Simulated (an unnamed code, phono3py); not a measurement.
**SrCl2 (Fm-3m): solver, mesh and scattering choices in phono3py**

Wanted: the sensitivity of κ of SrCl2 to the choices of the transport step.

What experiment has found for this phase:
- thermal conductivity 2.3 W/m/K near room temperature (given in “Predicting the lattice thermal conductivity of solids by solving the Boltzmann transport equation: AFLOW - AAPL an automated, accurate and efficient framework”, 2017, arXiv:1611.05481)

Main program and level: phono3py 4.10.0; DFT r2SCAN, scalar-relativistic, plane waves, PAW; phono3py on the unnamed code's force constants.

### Step 1. The starting structure

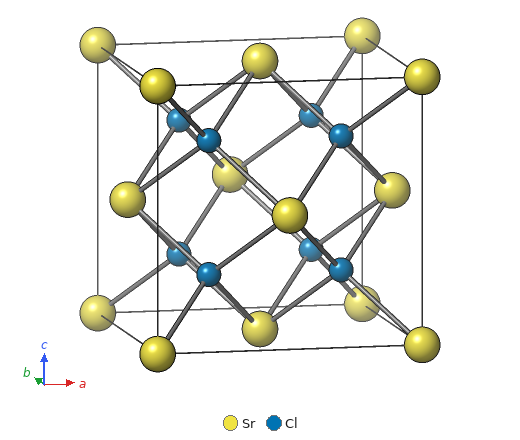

The starting structure, seen slightly off an axis (strontium yellow, chlorine blue). This picture shows the conventional cell, with its axes. Some periodic images of atoms are drawn too.

### Step 2. Relaxation-time solution

The base run: each mode relaxes on its own with natural isotopes, and rates are split into normal and umklapp parts.

phono3py.yaml

```yaml
phono3py:
  version: "4.10.0"
  frequency_unit_conversion_factor: 15.633302
  symmetry_tolerance: 1.00000e-05

physical_unit:
  atomic_mass: "AMU"
  length: "angstrom"

space_group:
  type: "Fm-3m"
  number: 225
  Hall_symbol: "-F 4 2 3"

primitive_matrix:
- [  1.000000000000000,  0.000000000000000,  0.000000000000000 ]
- [  0.000000000000000,  1.000000000000000,  0.000000000000000 ]
- [  0.000000000000000,  0.000000000000000,  1.000000000000000 ]

supercell_matrix:
- [   2,   0,   0 ]
- [   0,   2,   0 ]
- [   0,   0,   2 ]

# [primitive_cell block left out]
unit_cell:
  lattice:
  - [     0.000000000000000,     3.497459018300000,     3.497459018300000 ] # a
  - [     3.497459018300000,     0.000000000000000,     3.497459018300000 ] # b
  - [     3.497459018300000,     3.497459018300000,     0.000000000000000 ] # c
  points:
  - symbol: Sr # 1
    coordinates: [  0.000000000000000,  0.000000000000000,  0.000000000000000 ]
    mass: 87.620000
    reduced_to: 1
  - symbol: Cl # 2
    coordinates: [  0.250000000000000,  0.250000000000000,  0.250000000000000 ]
    mass: 35.450000
    reduced_to: 2
  - symbol: Cl # 3
    coordinates: [  0.750000000000000,  0.750000000000000,  0.750000000000000 ]
    mass: 35.450000
    reduced_to: 3

# [supercell block left out]
phonon_supercell_matrix:
- [   4,   0,   0 ]
- [   0,   4,   0 ]
- [   0,   0,   4 ]

# [phonon_primitive_cell block left out]
# [phonon_supercell block left out]
nac:
  born_effective_charge:
  - # 1 (Sr)
    - [  2.459559572623427,  0.000000000000000,  0.000000000000000 ]
    - [  0.000000000000000,  2.459559572623427,  0.000000000000000 ]
    - [  0.000000000000000,  0.000000000000000,  2.459559572623427 ]
  - # 2 (Cl)
    - [ -1.229779786311714,  0.000000000000000,  0.000000000000000 ]
    - [  0.000000000000000, -1.229779786311714,  0.000000000000000 ]
    - [  0.000000000000000,  0.000000000000000, -1.229779786311714 ]
  - # 3 (Cl)
    - [ -1.229779786311714,  0.000000000000000,  0.000000000000000 ]
    - [  0.000000000000000, -1.229779786311714,  0.000000000000000 ]
    - [  0.000000000000000,  0.000000000000000, -1.229779786311714 ]
  dielectric_constant:
    - [  2.759717791830422,  0.000000000000000,  0.000000000000000 ]
    - [  0.000000000000000,  2.759717791830422,  0.000000000000000 ]
    - [  0.000000000000000,  0.000000000000000,  2.759717791830422 ]
  unit_conversion_factor: 14.399645
```

Command:

```sh
$ phono3py phono3py.yaml --mesh 15 15 15 --br --isotope --nu --ts 50 100 150 200 300 400 500 600 800
```

Output:

```text
Rust backend (phonors) using rayon (4 threads).
Running in phono3py.load mode.
Spglib version 2.8.0
----------------------------- General settings -----------------------------
Run mode: conductivity-RTA
HDF5 data compression filter: gzip
Crystal structure was read from "phono3py.yaml".
Supercell (dim): [2 2 2]
Phonon supercell (dim-fc2): [4 4 4]
Primitive matrix:
  [1. 0. 0.]
  [0. 1. 0.]
  [0. 0. 1.]
Spacegroup: Fm-3m (225)
Use -v option to watch primitive cell, unit cell, and supercell structures.
NAC parameters were read from "phono3py.yaml".
fc3 was read from "fc3.hdf5".
fc2 was read from "fc2.hdf5".
----------------------------- Force constants ------------------------------
Max drift of fc3: -0.00000000 (xzx) -0.00000000 (xzx) -0.00000000 (xxz)
Max drift of fc2: -0.00000000 (zz) -0.00000000 (zz)
--------------------------- Calculation settings ---------------------------
Non-analytical term correction (NAC): True
NAC unit conversion factor:  14.39964
BZ integration: Tetrahedron-method
Temperature:  50.0  100.0  150.0  200.0  300.0 ... 800.0
Cutoff frequency: 0.01
Mesh sampling: [ 15 15 15 ]
Generating grid system ... [ 15 15 15 ]
fc3-r2q-transformation over three atoms: True
--------------------------- Phonon calculations ----------------------------
Use NAC by Gonze et al. (no real space sum in current implementation)
  PRB 50, 13035(R) (1994), PRB 55, 10355 (1997)
  G-cutoff distance: 0.94, Number of G-points: 307, Lambda: 0.16
Running harmonic phonon calculations...
-------------------- Lattice thermal conductivity (RTA) --------------------
Running heat capacity calculations...
Running velocity calculations...
Running isotope scattering calculations with tetrahedron method...
======================= Grid point 0 (1/120) =======================
q-point: ( 0.00  0.00  0.00)
Boundary mean free path (millimeter): 1000.000
Mass variance parameters: 6.10e-05 5.83e-04 5.83e-04
Number of triplets: 120
Frequency     group velocity (x, y, z)     |gv|
  -0.000   (   0.000    0.000    0.000)    0.000
  -0.000   (   0.000    0.000    0.000)    0.000
   0.000   (   0.000    0.000    0.000)    0.000
   4.180   (   0.000    0.000    0.000)    0.000
   4.180   (   0.000    0.000    0.000)    0.000
   4.180   (   0.000    0.000    0.000)    0.000
   5.490   (   0.000    0.000    0.000)    0.000
   5.490   (   0.000    0.000    0.000)    0.000
   5.490   (   0.000    0.000    0.000)    0.000
======================= Grid point 1 (2/120) =======================
q-point: ( 0.07  0.00  0.00)
Boundary mean free path (millimeter): 1000.000
Mass variance parameters: 6.10e-05 5.83e-04 5.83e-04
Number of triplets: 344
Frequency     group velocity (x, y, z)     |gv|
   0.425   ( -14.715   14.715   14.715)   25.487
   0.425   ( -14.715   14.715   14.715)   25.487
   0.676   ( -23.469   23.469   23.469)   40.649
   4.187   (  -0.486    0.486    0.486)    0.843
   4.187   (  -0.486    0.486    0.486)    0.843
   5.472   (   1.258   -1.258   -1.258)    2.179
   5.475   (   1.023   -1.023   -1.023)    1.772
[...]
[117 grid points left out]
======================= Grid point 802 (120/120) =======================
q-point: (-0.27  0.47  0.20)
Boundary mean free path (millimeter): 1000.000
Mass variance parameters: 6.10e-05 5.83e-04 5.83e-04
Number of triplets: 904
Frequency     group velocity (x, y, z)     |gv|
[...]
2.561   (   0.795    7.390   -0.000)    7.433
   2.734   ( -11.611   -7.639   -0.000)   13.898
   3.407   (  -2.477   21.484   -0.000)   21.627
   3.605   (  -0.050  -20.830    0.000)   20.830
   4.558   (   0.882   28.064   -0.000)   28.078
   4.827   (  -1.657  -25.721    0.000)   25.775
   5.911   (   2.592    2.151    0.000)    3.368
   6.127   (   0.777   -1.843    0.000)    2.000
=================== End of collection of collisions ===================
----------- Thermal conductivity (W/m-k) with tetrahedron method -----------
#  T(K)        xx         yy         zz         yz         xz         xy
   50.0      22.267     22.267     22.267     -0.000      0.000      0.000
  100.0       8.770      8.770      8.770     -0.000      0.000      0.000
  150.0       5.713      5.713      5.713     -0.000      0.000      0.000
  200.0       4.270      4.270      4.270     -0.000      0.000      0.000
  300.0       2.848      2.848      2.848     -0.000      0.000      0.000
  400.0       2.139      2.139      2.139     -0.000      0.000      0.000
  500.0       1.713      1.713      1.713     -0.000      0.000      0.000
  600.0       1.428      1.428      1.428     -0.000      0.000      0.000
  800.0       1.072      1.072      1.072     -0.000      0.000      0.000

Thermal conductivity related properties were written into
"kappa-m151515.hdf5".
Summary of calculation was written in "phono3py.yaml".
```

Elapsed: 11 s, on 4 threads of Arm Neoverse V1, shared host; peak memory 0.64 GiB; 38 s of CPU time.

This step gave:

```yaml
kappa_at_300_k: 2.848 W/m/K
kappa_xx_yy_zz_at_300_k: 2.848, 2.848, 2.848 W/m/K
normal_share_of_three_phonon_scattering_at_300_k: 0.463
```

W/m/K. Kappa, by row:

| T (K) | xx | yy | zz | yz | xz | xy |
| --- | --- | --- | --- | --- | --- | --- |
| 50 | 22.27 | 22.27 | 22.27 | 0 | 0 | 0 |
| 100 | 8.77 | 8.77 | 8.77 | 0 | 0 | 0 |
| 150 | 5.713 | 5.713 | 5.713 | 0 | 0 | 0 |
| 200 | 4.27 | 4.27 | 4.27 | 0 | 0 | 0 |
| 300 | 2.848 | 2.848 | 2.848 | 0 | 0 | 0 |
| 400 | 2.139 | 2.139 | 2.139 | 0 | 0 | 0 |
| 500 | 1.713 | 1.713 | 1.713 | 0 | 0 | 0 |
| 600 | 1.428 | 1.428 | 1.428 | 0 | 0 | 0 |
| 800 | 1.072 | 1.072 | 1.072 | 0 | 0 | 0 |

The lattice thermal conductivity, xx by temperature:

| temperature (K) | lattice thermal conductivity, xx (W/m/K) |
| --- | --- |
| 50 | 22.3 |
| 100 | 8.77 |
| 150 | 5.71 |
| 200 | 4.27 |
| 300 | 2.85 |
| 400 | 2.14 |
| 500 | 1.71 |
| 600 | 1.43 |
| 800 | 1.07 |

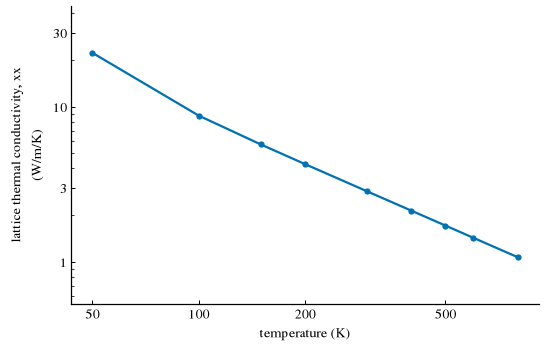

Lattice thermal conductivity, xx against temperature.

The mean scattering rate at 300 K by frequency:

```csv
frequency (THz),normal (1/ps),umklapp (1/ps)
0.14,-,-
0.43,0.0323,0.00514
0.71,0.0632,0.02
0.99,0.117,0.0639
1.28,0.146,0.0965
1.56,0.204,0.166
1.84,0.226,0.203
2.13,0.241,0.298
2.41,0.287,0.492
2.69,0.316,0.558
2.98,0.427,0.567
3.26,0.407,0.565
3.54,0.391,0.479
3.83,0.383,0.428
4.11,0.412,0.327
4.39,0.439,0.406
4.68,0.495,0.556
4.96,0.447,0.586
5.25,0.49,0.541
5.53,0.584,0.773
5.81,0.536,1.17
6.10,0.849,1.24
6.38,1.46,1.36
6.66,2.12,1.08
```

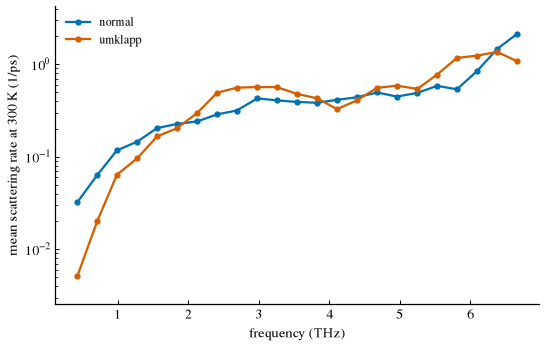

Mean scattering rate at 300 K against frequency.

The base value at 300 K is 2.85 W/(m K).

The lattice thermal conductivity, xx is 2.85 W/m/K at 300 K, going as T^-1.0 above 200 K.

### Step 3. Two programs, one set of constants

This step: DFT r2SCAN, scalar-relativistic, plane waves, PAW (unnamed code).

The unnamed code's figure includes its coherence part. Comparison, by row:

| T (K) | unnamed-code RTA (W/m/K) | phono3py RTA (W/m/K) | difference (%) |
| --- | --- | --- | --- |
| 50 | 23.1 | 22.27 | -3.59 |
| 100 | 9.16 | 8.77 | -4.26 |
| 150 | 6.045 | 5.713 | -5.49 |
| 200 | 4.575 | 4.27 | -6.67 |
| 300 | 3.123 | 2.848 | -8.81 |
| 400 | 2.398 | 2.139 | -10.8 |
| 500 | 1.962 | 1.713 | -12.69 |
| 600 | 1.67 | 1.428 | -14.49 |
| 800 | 1.305 | 1.072 | -17.85 |

### Step 4. Without isotopes, third order supercell 2×2×2, supercell 4×4×4

Leaving out the isotope term shows how much the natural mass disorder scatters.

This step: DFT r2SCAN, scalar-relativistic, plane waves, PAW; phono3py on the unnamed code's force constants (phono3py 4.10.0).

phono3py.yaml is that of step 2.

Command:

```sh
$ phono3py phono3py.yaml --mesh 15 15 15 --br --ts 50 100 150 200 300 400 500 600 800
```

Output:

```text
[banner, memory and clock lines left out]
Rust backend (phonors) using rayon (4 threads).
Running in phono3py.load mode.
Spglib version 2.8.0
----------------------------- General settings -----------------------------
Run mode: conductivity-RTA
HDF5 data compression filter: gzip
Crystal structure was read from "phono3py.yaml".
Supercell (dim): [2 2 2]
Phonon supercell (dim-fc2): [4 4 4]
Primitive matrix:
  [1. 0. 0.]
  [0. 1. 0.]
  [0. 0. 1.]
Spacegroup: Fm-3m (225)
Use -v option to watch primitive cell, unit cell, and supercell structures.
NAC parameters were read from "phono3py.yaml".
fc3 was read from "fc3.hdf5".
fc2 was read from "fc2.hdf5".
----------------------------- Force constants ------------------------------
Max drift of fc3: -0.00000000 (xzx) -0.00000000 (xzx) -0.00000000 (xxz)
Max drift of fc2: -0.00000000 (zz) -0.00000000 (zz)
--------------------------- Calculation settings ---------------------------
Non-analytical term correction (NAC): True
NAC unit conversion factor:  14.39964
BZ integration: Tetrahedron-method
Temperature:  50.0  100.0  150.0  200.0  300.0 ... 800.0
Cutoff frequency: 0.01
Mesh sampling: [ 15 15 15 ]
Generating grid system ... [ 15 15 15 ]
fc3-r2q-transformation over three atoms: True
--------------------------- Phonon calculations ----------------------------
  PRB 50, 13035(R) (1994), PRB 55, 10355 (1997)
  G-cutoff distance: 0.94, Number of G-points: 307, Lambda: 0.16
Running harmonic phonon calculations...
-------------------- Lattice thermal conductivity (RTA) --------------------
Running heat capacity calculations...
Running velocity calculations...
======================= Grid point 0 (1/120) =======================
q-point: ( 0.00  0.00  0.00)
Boundary mean free path (millimeter): 1000.000
Number of triplets: 120
Frequency     group velocity (x, y, z)     |gv|
  -0.000   (   0.000    0.000    0.000)    0.000
  -0.000   (   0.000    0.000    0.000)    0.000
   0.000   (   0.000    0.000    0.000)    0.000
   4.180   (   0.000    0.000    0.000)    0.000
   4.180   (   0.000    0.000    0.000)    0.000
   4.180   (   0.000    0.000    0.000)    0.000
   5.490   (   0.000    0.000    0.000)    0.000
   5.490   (   0.000    0.000    0.000)    0.000
   5.490   (   0.000    0.000    0.000)    0.000
======================= Grid point 1 (2/120) =======================
q-point: ( 0.07  0.00  0.00)
Boundary mean free path (millimeter): 1000.000
Number of triplets: 344
Frequency     group velocity (x, y, z)     |gv|
   0.425   ( -14.715   14.715   14.715)   25.487
   0.425   ( -14.715   14.715   14.715)   25.487
   0.676   ( -23.469   23.469   23.469)   40.649
   4.187   (  -0.486    0.486    0.486)    0.843
   4.187   (  -0.486    0.486    0.486)    0.843
   5.472   (   1.258   -1.258   -1.258)    2.179
   5.475   (   1.023   -1.023   -1.023)    1.772
[...]
[117 grid points left out]
======================= Grid point 802 (120/120) =======================
q-point: (-0.27  0.47  0.20)
Boundary mean free path (millimeter): 1000.000
Number of triplets: 904
Frequency     group velocity (x, y, z)     |gv|
[...]
2.561   (   0.795    7.390   -0.000)    7.433
   2.734   ( -11.611   -7.639   -0.000)   13.898
   3.407   (  -2.477   21.484   -0.000)   21.627
   3.605   (  -0.050  -20.830    0.000)   20.830
   4.558   (   0.882   28.064   -0.000)   28.078
   4.827   (  -1.657  -25.721    0.000)   25.775
   5.911   (   2.592    2.151    0.000)    3.368
   6.127   (   0.777   -1.843    0.000)    2.000
=================== End of collection of collisions ===================
----------- Thermal conductivity (W/m-k) with tetrahedron method -----------
#  T(K)        xx         yy         zz         yz         xz         xy
   50.0      23.113     23.113     23.113     -0.000      0.000      0.000
  100.0       8.972      8.972      8.972     -0.000      0.000      0.000
  150.0       5.813      5.813      5.813     -0.000      0.000      0.000
  200.0       4.330      4.330      4.330     -0.000      0.000      0.000
  300.0       2.876      2.876      2.876     -0.000      0.000      0.000
  400.0       2.155      2.155      2.155     -0.000      0.000      0.000
  500.0       1.723      1.723      1.723     -0.000      0.000      0.000
  600.0       1.435      1.435      1.435     -0.000      0.000      0.000
  800.0       1.076      1.076      1.076     -0.000      0.000      0.000

Thermal conductivity related properties were written into
"kappa-m151515.hdf5".
Summary of calculation was written in "phono3py.yaml".
```

It took 8.5 s on 4 threads; peak memory 0.64 GiB.

Numbers from this step:

```yaml
kappa_at_300_k: 2.876 W/m/K
kappa_xx_yy_zz_at_300_k: 2.876, 2.876, 2.876 W/m/K
```

W/m/K. Kappa, by row:

```csv
T (K),xx,yy,zz,yz,xz,xy
50,23.11,23.11,23.11,0,0,0
100,8.972,8.972,8.972,0,0,0
150,5.813,5.813,5.813,0,0,0
200,4.33,4.33,4.33,0,0,0
300,2.876,2.876,2.876,0,0,0
400,2.155,2.155,2.155,0,0,0
500,1.723,1.723,1.723,0,0,0
600,1.435,1.435,1.435,0,0,0
800,1.076,1.076,1.076,0,0,0
```

κ at 300 K goes from 2.85 in the base run to 2.88 W/(m K).

### Step 5. Another q-mesh, third order supercell 2×2×2, supercell 4×4×4

The q-mesh of the transport sums changes, with the same scattering terms.

phono3py.yaml is that of step 4.

Command:

```sh
$ phono3py phono3py.yaml --mesh 3 3 3 --br --isotope --ts 100 300 600
```

Output:

```text
[banner, memory and clock lines left out]
Rust backend (phonors) using rayon (4 threads).
Running in phono3py.load mode.
Spglib version 2.8.0
----------------------------- General settings -----------------------------
Run mode: conductivity-RTA
HDF5 data compression filter: gzip
Crystal structure was read from "phono3py.yaml".
Supercell (dim): [2 2 2]
Phonon supercell (dim-fc2): [4 4 4]
Primitive matrix:
  [1. 0. 0.]
  [0. 1. 0.]
  [0. 0. 1.]
Spacegroup: Fm-3m (225)
Use -v option to watch primitive cell, unit cell, and supercell structures.
NAC parameters were read from "phono3py.yaml".
fc3 was read from "fc3.hdf5".
fc2 was read from "fc2.hdf5".
----------------------------- Force constants ------------------------------
Max drift of fc3: -0.00000000 (xzx) -0.00000000 (xzx) -0.00000000 (xxz)
Max drift of fc2: -0.00000000 (zz) -0.00000000 (zz)
--------------------------- Calculation settings ---------------------------
Non-analytical term correction (NAC): True
NAC unit conversion factor:  14.39964
BZ integration: Tetrahedron-method
Temperature:  100.0  300.0  600.0
Cutoff frequency: 0.01
Mesh sampling: [ 3 3 3 ]
Generating grid system ... [ 3 3 3 ]
fc3-r2q-transformation over three atoms: True
--------------------------- Phonon calculations ----------------------------
  PRB 50, 13035(R) (1994), PRB 55, 10355 (1997)
  G-cutoff distance: 0.94, Number of G-points: 307, Lambda: 0.16
Running harmonic phonon calculations...
-------------------- Lattice thermal conductivity (RTA) --------------------
Running heat capacity calculations...
Running velocity calculations...
Running isotope scattering calculations with tetrahedron method...
======================= Grid point 0 (1/4) =======================
q-point: ( 0.00  0.00  0.00)
Boundary mean free path (millimeter): 1000.000
Mass variance parameters: 6.10e-05 5.83e-04 5.83e-04
Number of triplets: 4
Frequency     group velocity (x, y, z)     |gv|
  -0.000   (   0.000    0.000    0.000)    0.000
  -0.000   (   0.000    0.000    0.000)    0.000
   0.000   (   0.000    0.000    0.000)    0.000
   4.180   (   0.000    0.000    0.000)    0.000
   4.180   (   0.000    0.000    0.000)    0.000
   4.180   (   0.000    0.000    0.000)    0.000
   5.490   (   0.000    0.000    0.000)    0.000
   5.490   (   0.000    0.000    0.000)    0.000
   5.490   (   0.000    0.000    0.000)    0.000
======================= Grid point 1 (2/4) =======================
q-point: ( 0.33  0.00  0.00)
Boundary mean free path (millimeter): 1000.000
Mass variance parameters: 6.10e-05 5.83e-04 5.83e-04
Number of triplets: 6
Frequency     group velocity (x, y, z)     |gv|
   1.786   (  -7.273    7.273    7.273)   12.598
   1.786   (  -7.273    7.273    7.273)   12.598
   3.081   ( -17.478   17.478   17.478)   30.274
   4.412   (  -3.834    3.834    3.834)    6.640
   4.412   (  -3.834    3.834    3.834)    6.640
   5.106   (   2.996   -2.996   -2.996)    5.189
   5.122   (   4.805   -4.805   -4.805)    8.323
[...]
======================= Grid point 4 (3/4) =======================
q-point: ( 0.33  0.33  0.00)
Boundary mean free path (millimeter): 1000.000
Mass variance parameters: 6.10e-05 5.83e-04 5.83e-04
Number of triplets: 6
Frequency     group velocity (x, y, z)     |gv|
[...]
======================= Grid point 5 (4/4) =======================
q-point: (-0.33  0.33  0.00)
Boundary mean free path (millimeter): 1000.000
Mass variance parameters: 6.10e-05 5.83e-04 5.83e-04
Number of triplets: 8
Frequency     group velocity (x, y, z)     |gv|
[...]
2.414   (   1.400   -1.400    0.000)    1.980
   3.353   (  -9.315    9.315   -0.000)   13.173
   3.726   (   3.177   -3.177    0.000)    4.493
   3.860   ( -14.000   14.000   -0.000)   19.799
   3.907   (  -8.897    8.897   -0.000)   12.583
   5.356   (   7.373   -7.373    0.000)   10.427
   5.510   (   2.673   -2.673    0.000)    3.780
   6.119   (   2.782   -2.782    0.000)    3.935
=================== End of collection of collisions ===================
----------- Thermal conductivity (W/m-k) with tetrahedron method -----------
#  T(K)        xx         yy         zz         yz         xz         xy
  100.0       2.872      2.872      2.872     -0.000      0.000      0.000
  300.0       1.018      1.018      1.018     -0.000      0.000      0.000
  600.0       0.514      0.514      0.514     -0.000      0.000      0.000

Thermal conductivity related properties were written into
"kappa-m333.hdf5".
Summary of calculation was written in "phono3py.yaml".
```

The job ended after 1.1 s (4 threads; peak memory 0.64 GiB).

This step gave:

```yaml
kappa_at_300_k: 1.018 W/m/K
kappa_xx_yy_zz_at_300_k: 1.018, 1.018, 1.018 W/m/K
```

W/m/K. Kappa, by row:

| T (K) | xx | yy | zz | yz | xz | xy |
| --- | --- | --- | --- | --- | --- | --- |
| 100 | 2.872 | 2.872 | 2.872 | 0 | 0 | 0 |
| 300 | 1.018 | 1.018 | 1.018 | 0 | 0 | 0 |
| 600 | 0.5143 | 0.5143 | 0.5143 | 0 | 0 | 0 |

This mesh is too coarse for the transport sums: κ at 300 K comes out at 1.02 against 2.85 W/(m K) in the base run.

(Continued in part 2 of 5.)

[Logs are printed without paths, hosts, clocks, repeated set-up lines and the standing remarks that a program may print on its own settings, such as how far it seeks lower states.]

[Hosts, paths, dates, database ids (printed as entryN), source tags and the programs' standing remarks are cut or masked in the printed files.]

[A step with changed settings may run another functional than the one named; its input shows which.]

[Pressures of single members of a volume series are the stress at the run's cutoff; with an incomplete basis they can lie off −dE/dV of the same runs, and they are not shown converged.]
